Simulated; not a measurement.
# How the 5d states of Hf change at the (001) surface

A free-standing slab of Hf with (001) faces, 6 atomic layers thick. A PBEsol calculation by the program (a plane-wave cutoff of 420 eV and 12 × 12 × 1 k-points). Curves are smoothed (Gaussian, σ = 0.15 eV).

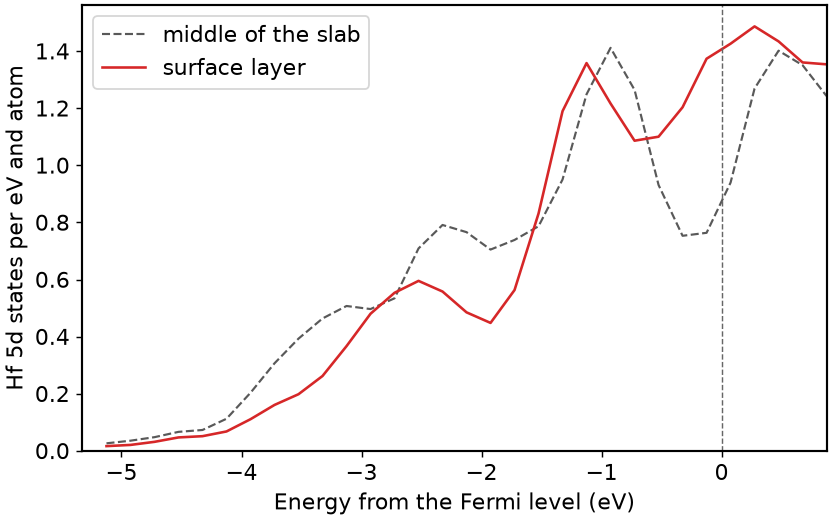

In the range drawn the filled Hf 5d states of a surface atom lie at −1.43 eV on average, those of an atom in the middle of the slab at −1.70 eV. At the Fermi level the surface atom has 1.4 Hf 5d states per eV, the inner one 0.87.

The run has no spin–orbit coupling, which matters for Hf. So thin a slab has no true bulk in its middle.

Measured cost: 26 s on 4 threads of Arm Neoverse V1, shared host (SCF, states at listed k-points, fields at the nuclei and DOS, PBEsol, Hf, 6 atoms, k-mesh 12×12×1, cutoff 420 eV).
